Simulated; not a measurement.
## Charge state +1 of C_Si-V_C (Si site 2) axial in SiC (P6_3mc)

Aim: the structure, spin and electronic states of C_Si-V_C (Si site 2) axial in SiC (P6_3mc) with charge +1. The model is a cell of 96 host atoms with 1 site emptied and 1 C put on a site of the host.

Main program and level: unnamed code; plane-wave PAW DFT, PBE; relaxation and single points of a defect supercell at fixed charge in a uniform background.

## Step 1: Starting point

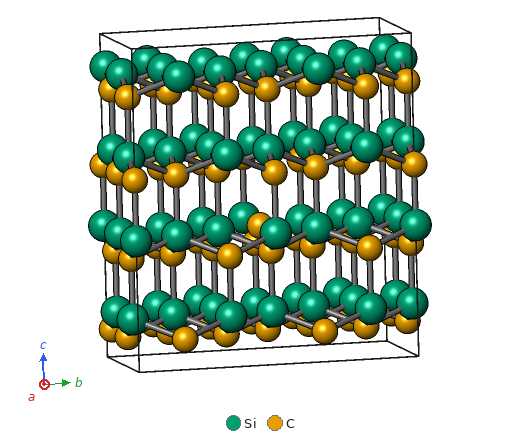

The starting structure, seen slightly off an axis (silicon teal, carbon orange). Some periodic images of atoms are drawn too.

The cell holds 95 atoms: 47 Si and 48 C. Its edges and angles: a = 10.718 Å, b = 10.718 Å, c = 10.129 Å, α = 90.0°, β = 90.0°, γ = 120.0°. It derives from SiC (space group P6_3mc). Nearest the centre at fractional (0.667, 0.500, 0.844): C80 at 0.95 Å, Si82 at 2.38 Å, Si59 at 2.38 Å, Si84 at 2.38 Å, C88 at 2.39 Å, C65 at 2.39 Å, C90 at 2.39 Å, Si9 at 3.24 Å. The cell carries charge +1.

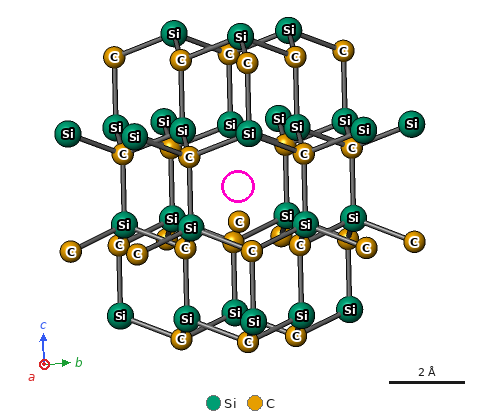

The atoms within 5 Å of the centre. A ring marks the centre wherever it is empty.

Screening for the image-charge correction: ε∞ = (7.02, 7.02, 7.32), ε0 = (10.34, 10.34, 11.03), from a response run on this crystal (DFPT, PBE) at that run's own cell.

The cell's shortest repeat is 10.1 Å.

Spin is on, and the cell's moment is fixed at 1 μB.

## Step 2: Geometry, PBE

Random displacements of about 0.05 Å break the site symmetry at the start, so that the relaxation can reach a distorted minimum if there is one. Forces are taken at the zone centre alone. The cell holds 1 electron fewer than the neutral one, with a uniform background that keeps it neutral on the whole. The electron count is odd, so at least one spin is unpaired; this run locks the moment at 1 μB.

Input file qp1_M1.relax_smeared/input.yaml:

```yaml
crystal:
  lattice:
    - [4.6411886, 2.67959149, 0.0]
    - [-4.6411886, 2.67959149, 0.0]
    - [0.0, 0.0, 10.12929976]
  atoms:
    - { symbol: Si, position: [0.0, 0.0, 0.49984705] }
    - { symbol: Si, position: [0.33333333, 0.66666667, 0.49984705] }
    - { symbol: Si, position: [0.66666667, 0.33333333, 0.49984705] }
    - { symbol: Si, position: [0.0, 0.66666667, 0.24990202] }
    - { symbol: Si, position: [0.33333333, 0.33333333, 0.24990202] }
    - { symbol: Si, position: [0.66666667, 0.0, 0.24990202] }
    - { symbol: Si, position: [0.0, 0.33333333, 0.74990194] }
    - { symbol: Si, position: [0.33333333, 0.0, 0.74990194] }
    - { symbol: Si, position: [0.66666667, 0.66666667, 0.74990194] }
    - { symbol: Si, position: [0.0, 0.0, 0.99984698] }
    - { symbol: Si, position: [0.33333333, 0.66666667, 0.99984698] }
    - { symbol: Si, position: [0.66666667, 0.33333333, 0.99984698] }
    - { symbol: C, position: [0.0, 0.0, 0.18730022] }
    - { symbol: C, position: [0.33333333, 0.66666667, 0.18730022] }
    - { symbol: C, position: [0.66666667, 0.33333333, 0.18730022] }
    - { symbol: C, position: [0.0, 0.0, 0.68730009] }
    - { symbol: C, position: [0.33333333, 0.66666667, 0.68730009] }
    - { symbol: C, position: [0.66666667, 0.33333333, 0.68730009] }
    - { symbol: C, position: [0.0, 0.66666667, 0.43794092] }
    - { symbol: C, position: [0.33333333, 0.33333333, 0.43794092] }
    - { symbol: C, position: [0.66666667, 0.0, 0.43794092] }
    - { symbol: C, position: [0.0, 0.33333333, 0.93794079] }
    - { symbol: C, position: [0.33333333, 0.0, 0.93794079] }
    - { symbol: C, position: [0.66666667, 0.66666667, 0.93794079] }
  supercell: [2, 2, 1]
  defects: [{ substitution: { at: 79, symbol: C } }, { vacancy: 94 }]
total_charge: 1
basis:
  ecutwfc: 420
  xc_grid: 2
hamiltonian:
  xc: pbe
kpoints:
  mp_grid: { grid: [1, 1, 1] }
magnetization:
  spin_polarized: true
  initial_magnetization: 1
  spin_locking: { lock_magnetization: hard }
scf:
  occupations: { method: fermi_dirac, width: 0.01 }
  max_iter: 60
output:
  forces: true
  charged_corrections:
    epsilon: [7.02, 7.02, 7.32]
    static_epsilon: [10.34, 10.34, 11.03]
    defect_position: [0.666667, 0.5, 0.843921]
relax:
  f_tol: 0.01
  max_steps: 80
  random_displacement: { amplitude: 0.05, seed: 7097 }
checkpoint:
  write: "../qp1_M1.relax_smeared.run"
  compress: false
  write_wavefunctions: true
  write_every: 100000
```

On the command line:

```bash
$ dft run input.yaml --threads 4 --pin off --max-ram 9420MiB --backend cpu --events-out ev --progress --plain --runs-dir out
```

Numbers of over 12 decimals in the logs are rounded to 6 here.

Output:

```text
[... repeated set-up lines and file paths are left out, and long positions are rounded to six places ...]
Engine: dft, aarch64-unknown-linux-gnu
Pseudopotentials: kind: paw
Pseudopotential: Si, paw, valence charge 4, recommended cutoff 420 eV (normal), Si.paw
Pseudopotential: C, paw, valence charge 4, recommended cutoff 420 eV (normal), C.paw
Functional definition: PBE
  parameter kappa = 0.804
  parameter beta = 0.066725
  exchange = pbe_x(kappa = kappa, mu = beta*pi^2/3)
  correlation = pbe_c(beta = beta)
Crystal: 95 atoms, lattice volume = 1007.783 Å³
Basis set: ecut = 420 eV, 19671 PW (Γ), exchange–correlation on 144×144×144 points (8 copies of the dense FFT grid, shifted against one another)
Bands: 285, of which v1, the nominal top of the filled ones, is band 190 counted from 1 (189 counted from 0)
Symmetry: 1 space group operations
k-points: 1
Non-local potential: Si, projectors of the file, l = 0: 2, l = 1: 2, l = 2: 2
Non-local potential: C, projectors of the file, l = 0: 2, l = 1: 2, l = 2: 1
PAW form: soft (Blöchl's): semilocal exchange-correlation on the pseudo side does not see the compensation charge
PAW one-centre angular grid: Si, 110 points (default); XC on 64 Gauss nodes
PAW one-centre angular grid: C, 110 points (default); XC on 64 Gauss nodes
Initial density: superposition of atomic densities (chi_scale 0.1, normalization cell)
Starting moments: Σ|m| = 1 μB on 95 of 95 sites
Initial wavefunctions: pseudopotential atomic-orbital guess
Functional: x = pbe(κ = 0.804, μ = 0.219515), c = pbe(β = 0.066725)
SCF iter   1: F=—  HF=-42030.848285 eV  |F-HF|=—  |Δ(HF+E_count)|=         —  Δρ=7.54e-2 (↑7.49e-2 ↓7.54e-2)  dr2=2.88e2  dr2_m=1.33e-1  M=1.000 μB ∫|m|=1.010 μB  β_m=0.30  ethr=3.10e-3  ⟨swp⟩=6.0  Hψ=2592  notcnv=0  defer=45
preconditioner: auto → Resta (q_TF=auto, 2.318 Å⁻¹)  ε∞=4.3  [insulator: Δε(μ)=1.241 eV  Ē_g=12.603 eV  σ=0.010 eV  W_gap=1.00  n_scr=210 (ndim 8)  ℏωp=22.8 eV  f_vac=0.000  D(μ)=0.00/eV (n_scr^D=0)  ε∞_Penn≈4.3]
spin=Collinear: Resta preconditioning applied to the charge; magnetization (m = ρ↑ − ρ↓) channel mixes plain (no charge-response kernel on spin).
SCF iter   2: F=—  HF=-41969.706052 eV  |F-HF|=—  |Δ(HF+E_count)|=    6.11e1  Δρ=4.11e-2 (↑4.10e-2 ↓4.11e-2)  dr2=8.38e1  dr2_m=9.14e-2  M=1.000 μB ∫|m|=1.019 μB  β_m=0.47  ethr=3.10e-3  ⟨swp⟩=3.0  Hψ=1067  notcnv=0  defer=174
SCF iter   3: F=—  HF=-41946.568485 eV  |F-HF|=—  |Δ(HF+E_count)|=    2.31e1  Δρ=1.14e-2 (↑1.14e-2 ↓1.14e-2)  dr2=3.43e0  dr2_m=1.68e-2  M=1.000 μB ∫|m|=1.077 μB  β_m=0.67  ethr=3.10e-3  ⟨swp⟩=3.0  Hψ=1053  notcnv=0  defer=174
SCF iter   4: F=—  HF=-41946.322198 eV  |F-HF|=—  |Δ(HF+E_count)|=   2.46e-1  Δρ=3.96e-3 (↑3.96e-3 ↓3.43e-3)  dr2=6.55e-1  dr2_m=2.32e-3  M=1.000 μB ∫|m|=1.127 μB  β_m=0.61  ethr=9.06e-4  ⟨swp⟩=2.0  Hψ=690  notcnv=0  defer=174
SCF iter   5: F=—  HF=-41946.268187 eV  |F-HF|=—  |Δ(HF+E_count)|=   5.40e-2  Δρ=9.28e-4 (↑8.04e-4 ↓9.28e-4)  dr2=4.30e-2  dr2_m=5.23e-4  M=1.000 μB ∫|m|=1.132 μB  β_m=0.78  ethr=1.73e-4  ⟨swp⟩=2.5  Hψ=747  notcnv=0  defer=174
SCF iter   6: F=—  HF=-41946.278765 eV  |F-HF|=—  |Δ(HF+E_count)|=   1.06e-2  Δρ=4.23e-4 (↑4.23e-4 ↓3.37e-4)  dr2=8.63e-3  dr2_m=7.09e-5  M=1.000 μB ∫|m|=1.137 μB  β_m=0.78  ethr=1.14e-5  ⟨swp⟩=3.0  Hψ=777  notcnv=0  defer=174
SCF iter   7: F=—  HF=-41946.280356 eV  |F-HF|=—  |Δ(HF+E_count)|=   1.59e-3  Δρ=1.37e-4 (↑1.37e-4 ↓1.36e-4)  dr2=5.30e-4  dr2_m=1.19e-5  M=1.000 μB ∫|m|=1.138 μB  β_m=0.88  ethr=2.28e-6  ⟨swp⟩=2.0  Hψ=828  notcnv=0  defer=174
SCF iter   8: F=—  HF=-41946.281781 eV  |F-HF|=—  |Δ(HF+E_count)|=   1.43e-3  Δρ=4.18e-5 (↑4.18e-5 ↓4.15e-5)  dr2=9.61e-5  dr2_m=1.12e-6  M=1.000 μB ∫|m|=1.139 μB  β_m=0.83  ethr=1.40e-7  ⟨swp⟩=2.0  Hψ=862  notcnv=0  defer=174
SCF iter   9: F=—  HF=-41946.281778 eV  |F-HF|=—  |Δ(HF+E_count)|=   2.97e-6  Δρ=9.05e-6 (↑8.98e-6 ↓9.05e-6)  dr2=2.35e-6  dr2_m=2.33e-7  M=1.000 μB ∫|m|=1.139 μB  β_m=0.90  ethr=6.60e-10  ⟨swp⟩=3.0  Hψ=1869  notcnv=0
SCF iter  10: F=—  HF=-41946.281780 eV  |F-HF|=—  |Δ(HF+E_count)|=   1.83e-6  Δρ=3.58e-6 (↑3.58e-6 ↓3.45e-6)  dr2=4.79e-7  dr2_m=3.16e-8  M=1.000 μB ∫|m|=1.139 μB  β_m=0.86  ethr=6.20e-10  ⟨swp⟩=3.0  Hψ=1320  notcnv=0
SCF iter  11: F=-41946.281780 eV  HF=-41946.281780 eV  |F-HF|=6.50e-9  |Δ(HF+E_count)|=   5.90e-8  Δρ=1.31e-6 (↑1.26e-6 ↓1.31e-6)  dr2=4.81e-8  dr2_m=7.06e-9  M=1.000 μB ∫|m|=1.139 μB  ethr=1.26e-10  ⟨swp⟩=3.0  Hψ=1238  notcnv=0
SCF 1 converged in 11 iterations: F = -41946.281780 eV  dr2 = 4.81e-8
  greatest PAW one-centre occupation: 0.690 electrons in one spin orbital (limit 2), on the C atom at site 79 (counted from 0), in its partial waves of l = 0
relax step   1: F+E_penalty+E_count = -41946.28178030 eV  Δ(F+E_penalty+E_count) = +0.000e0 eV  max|allowed force component| = 3.465e0 eV/Å  Δτ_max = 0.0000 Å  (11 SCF iters, dr2 threshold 2.50e-6 eV, accepted)
[... the SCF cycles and remarks between the steps are left out from here to the last step ...]
relax step   2: F+E_penalty+E_count = -41949.39744333 eV  Δ(F+E_penalty+E_count) = -3.116e0 eV  max|allowed force component| = 2.609e0 eV/Å  Δτ_max = 0.1977 Å  (7 SCF iters, dr2 threshold 1.00e-4 eV, accepted)
relax step   3: F+E_penalty+E_count = -41951.41412137 eV  Δ(F+E_penalty+E_count) = -2.017e0 eV  max|allowed force component| = 8.080e-1 eV/Å  Δτ_max = 0.1948 Å  (7 SCF iters, dr2 threshold 1.00e-4 eV, accepted)
relax step   4: F+E_penalty+E_count = -41951.42157319 eV  Δ(F+E_penalty+E_count) = -7.452e-3 eV  max|allowed force component| = 8.007e-1 eV/Å  Δτ_max = 0.2000 Å  (7 SCF iters, dr2 threshold 6.26e-5 eV, accepted)
relax step   5: F+E_penalty+E_count = -41951.48888871 eV  Δ(F+E_penalty+E_count) = -6.732e-2 eV  max|allowed force component| = 6.751e-2 eV/Å  Δτ_max = 0.1052 Å  (7 SCF iters, dr2 threshold 6.15e-5 eV, accepted)
relax step   6: F+E_penalty+E_count = -41951.49080258 eV  Δ(F+E_penalty+E_count) = -1.914e-3 eV  max|allowed force component| = 6.854e-3 eV/Å  Δτ_max = 0.0072 Å  (7 SCF iters, dr2 threshold 2.85e-7 eV, accepted)
iter 1 solved again at ethr=1.00e-12 eV; its pass at ethr=3.10e-3 eV (dr2=2.80e-9 eV) is discarded
SCF iter   1: F=—  HF=-41951.490803 eV  |F-HF|=—  |Δ(HF+E_count)|=         —  Δρ=2.79e-7 (↑2.79e-7 ↓2.74e-7)  dr2=2.78e-9  dr2_m=1.68e-10  M=1.000 μB ∫|m|=1.183 μB  β_m=0.30  ethr=1.00e-12  ⟨swp⟩=2.0  Hψ=1936  notcnv=0  defer=174
SCF iter   2: F=-41951.490803 eV  HF=-41951.490803 eV  |F-HF|=8.73e-11  |Δ(HF+E_count)|=  1.31e-10  Δρ=2.09e-7 (↑2.09e-7 ↓2.02e-7)  dr2=1.44e-9  dr2_m=1.05e-10  M=1.000 μB ∫|m|=1.183 μB  ethr=1.00e-12  ⟨swp⟩=1.5  Hψ=579  notcnv=0
SCF 7 converged in 2 iterations: F = -41951.490803 eV  dr2 = 1.44e-9
relax step   7: F+E_penalty+E_count = -41951.49080258 eV  Δ(F+E_penalty+E_count) = -4.584e-10 eV  max|allowed force component| = 6.850e-3 eV/Å  Δτ_max = 0.0000 Å  (2 SCF iters, accepted)
NSCF: frozen V_eff on 1 k-points
the band table was solved once a step of the walk had ended and its energy, with any forces and stress, was formed, with the checks that follow a solve (2794 applications of the Hamiltonian). They found nothing against the state; [...]
SCF converged after 2 iterations
Magnetization: 1.0000 μB (190.0000 up, 189.0000 down)
Absolute magnetization: 1.1863 μB (∫|ρ↑−ρ↓|, with the PAW one-centre terms)
Spin contamination: 0.0050 ħ² per cell (⟨S²⟩ above its minimum at these occupations)
Per-site moments (μB) at R_I (Å): [(0.00034527, 0.780393), (0.00034538, 0.780386), (0.000981842, 0.779871), [... 92 left out ...]
Free energy (F): -41951.490803 eV
Harris-Foulkes:  -41951.490803 eV  (|F-HF|=8.73e-11)
Internal energy: -41951.490803 eV  (E = F + TS)
E sigma→0 (E₀):  -41951.490803 eV
Fermi energy:    10.698230 (↑ 10.857759, ↓ 10.024803) eV
--- Per-component energies (eV) ---
  E_band       = 1234.590924
  E_kinetic    = 6387.886713
  E_local      = -5289.478949  (includes V_loc(G=0)·N_el)
  E_nonlocal   = 2445.366183
  E_hartree    = 1639.790235
  E_xc         = -4972.746400
  E_vxc        = -5155.777235  (∫ρ·V_xc dr)
  E_paw        = -28860.935190  (= ΣΔE_a)
  E_vpaw       = -432.986713  (= ΣTr[D̂ρ^β])
  E_aug_tail   = 0.000584  (compensation charges beyond the density's cutoff)
  E_ewald      = -13301.373979
  E_smearing   = -0.000000  (= −TS)
  E_closure    = 0.000000  (closes the sum)
  E_deformation_potential = 17.561702  (in the stress; not in F)
  Σ components = -41951.490803   (vs F -41951.490803, Δ=0.00e0)
--- Forces (eV/Å), atoms counted from 1 ---
  atom   1  Si    -0.00035396     0.00079099     0.00281423
  atom   2  Si    -0.00102560    -0.00026024     0.00104371
  [... 21 atoms left out ...]
  atom  24  C     -0.00034537    -0.00183530     0.00112211
  [... 34 atoms left out ...]
  atom  59  Si     0.00303004    -0.00019927    -0.00121696
  [... 5 atoms left out ...]
  atom  65  C     -0.00102697     0.00291038    -0.00260433
  [... 14 atoms left out ...]
  atom  80  C      0.00063406    -0.00107970     0.00057066
  atom  81  Si    -0.00376771     0.00245864    -0.00074447
  atom  82  Si    -0.00189775    -0.00248305     0.00174193
  [... 1 atom left out ...]
  atom  84  Si     0.00014512     0.00218369     0.00066154
  [... 3 atoms left out ...]
  atom  88  C      0.00187950     0.00173518    -0.00049312
  [... 1 atom left out ...]
  atom  90  C      0.00159577    -0.00023860    -0.00423425
  [... 4 atoms left out ...]
  atom  95  C     -0.00152333     0.00117307     0.00010783
  max |Σ_I F_I| component: 9.76e-6 eV/Å
--- Charged-cell corrections in eV (Makov–Payne, q = +1.000 e, ε = [10.340, 10.340, 11.030]) ---
  F (periodic)     = -41951.490803  (uncorrected; the corrections below are reported, never added to it)
  E_corr1          = +0.194433  (monopole, q²α_M/2ε̄L, of the cell on which ε is isotropic)
  F Makov-Payne    = -41951.296369  (F + E_corr1; no measured alignment; for a localised charge, not one spread in a band: unchecked)
  no potential alignment in this run, which stands beside a crystal: run the host's input off dft write-host-input, and read the two finished runs by dft place-levels (neither reads a slab, a wire or a sheet, whose cell leaves a vacuum)
--- Band table (eV) ---
  k-point 0 ↑: bands = ["-6.2883", "-5.6578", "-4.9389", "-4.8225", [... 277 left out ...] "16.9896", "17.1580", "17.1819", "17.1820"]
  k-point 0 ↓: bands = ["-6.2196", "-5.5239", "-4.9321", "-4.8061", [... 277 left out ...] "17.0020", "17.1899", "17.1900", "17.1980"]
--- Relaxed structure (7 steps of the walk, 7 accepted, 0 SCFs on fresh bases) ---
  F+E_penalty+E_count = -41951.49080258 eV   max|allowed force component| = 6.850e-3 eV/Å
  atoms:
    - { symbol: Si, position: [-0.001244, -0.001667, 0.500901] }
    - { symbol: Si, position: [0.167383, 0.332088, 0.500905] }
    [... 21 atoms left out ...]
    - { symbol: C, position: [0.337958, 0.333567, 0.937914] }
    [... 34 atoms left out ...]
    - { symbol: Si, position: [0.666575, 0.331848, 1.005661] }
    [... 5 atoms left out ...]
    - { symbol: C, position: [0.666563, 0.353649, 0.688192] }
    [... 14 atoms left out ...]
    - { symbol: C, position: [0.666566, 0.499123, 0.701605] }
    - { symbol: Si, position: [0.827630, 0.824699, 0.748981] }
    - { symbol: Si, position: [0.499336, 0.499132, 1.005630] }
    [... 1 atom left out ...]
    - { symbol: Si, position: [0.833859, 0.666403, 1.005650] }
    [... 3 atoms left out ...]
    - { symbol: C, position: [0.521101, 0.499121, 0.688173] }
    [... 1 atom left out ...]
    - { symbol: C, position: [0.812029, 0.644587, 0.688216] }
    [... 4 atoms left out ...]
    - { symbol: C, position: [0.829655, 0.827762, 0.937930] }
```

The job ended after 3 min (4 threads of Arm Neoverse N1, shared host; peak memory 1.9 GiB; 12 min of CPU time).

Relaxation path:

| step | energy less that of the first step (eV) | largest force component (eV/Å) |
| --- | --- | --- |
| 1 | 0.0000 | 3.4645 |
| 2 | -3.1157 | 2.6089 |
| 3 | -5.1323 | 0.8080 |
| 4 | -5.1398 | 0.8007 |
| 5 | -5.2071 | 0.0675 |
| 6 | -5.2090 | 0.0069 |
| 7 | -5.2090 | 0.0069 |

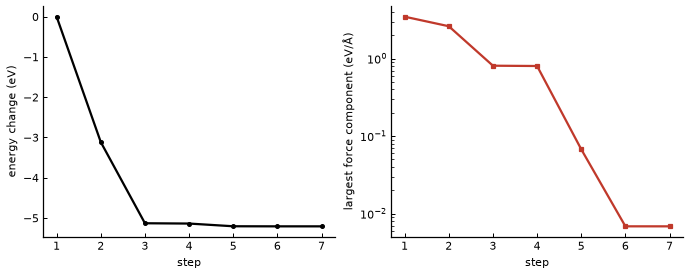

Energy and largest force along the relaxation.

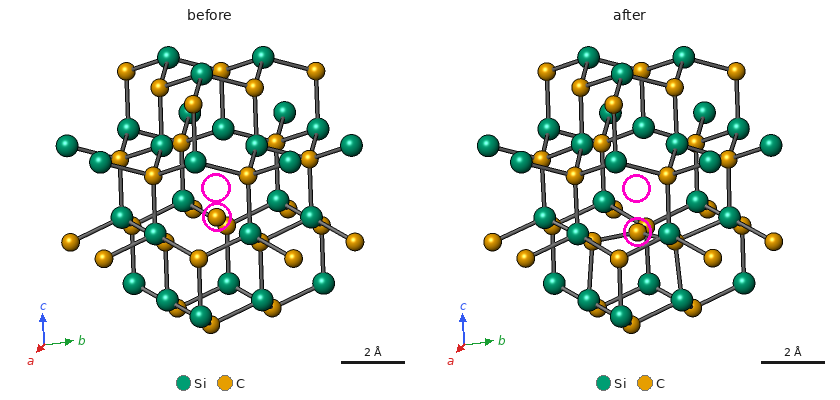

Before and after: the atoms that start within 5 Å of the centre. C80, which moves most, is ringed if it is among them. A ring with no atom in it marks the empty centre.

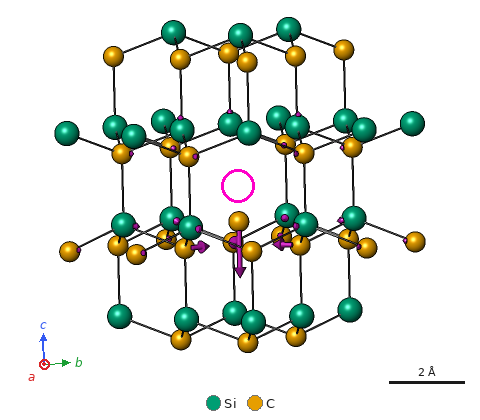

Displacements in the relaxation from the typed sites near the centre, exaggerated, the mean shift taken out; the longest in the cell stands for 0.49 Å. A ring marks the centre wherever it is empty.

The atoms that moved most (Å, from the sites as typed, ahead of the random displacement, the mean shift of all atoms taken out):

| atom | dx | dy | dz | length |
| --- | --- | --- | --- | --- |
| C80 | 0.000 | 0.000 | -0.491 | 0.491 |
| C90 | 0.000 | -0.227 | 0.008 | 0.228 |
| C65 | -0.197 | 0.113 | 0.008 | 0.227 |
| C88 | 0.197 | 0.114 | 0.007 | 0.227 |
| Si57 | -0.072 | 0.019 | -0.011 | 0.075 |
| Si31 | -0.020 | -0.072 | -0.011 | 0.075 |
| Si79 | 0.072 | 0.019 | -0.011 | 0.075 |
| Si9 | 0.052 | 0.053 | -0.011 | 0.075 |

The largest force component ends at 0.0069 eV/Å, within the tolerance of 0.01 eV/Å. The energy fell by 5.21 eV, counted from the randomly displaced start.

Neighbours of the ideal centre at the end:

| atom | distance (Å) |
| --- | --- |
| C80 | 1.442 |
| C90 | 2.214 |
| C88 | 2.216 |
| C65 | 2.224 |
| Si84 | 2.425 |
| Si82 | 2.426 |
| Si59 | 2.435 |
| Si81 | 3.164 |
| Si79 | 3.164 |
| Si31 | 3.171 |
| Si9 | 3.172 |
| Si57 | 3.178 |
| Si55 | 3.179 |
| C95 | 3.188 |
| C94 | 3.189 |
| C46 | 3.195 |

Among the atoms that came to bonding distance: C65–C80 1.57 Å (from 1.90); C88–C80 1.57 Å (from 1.90); C90–C80 1.57 Å (from 1.90).

(Continued in part 2 of 2.)

[Logs are printed without paths, hosts, clocks, repeated set-up lines and the standing remarks that a program may print on its own settings, such as how far it seeks lower states.]

[Hosts, paths, dates, database ids (printed as entryN), source tags and the programs' standing remarks are cut or masked in the printed files.]

[A defect's name tells the site on which it was built; relaxed atoms can leave that site.]

[For some hosts the program warned that the k-mesh of the response run may be too coarse for force constants and the static dielectric constant; such warnings are not shown here.]
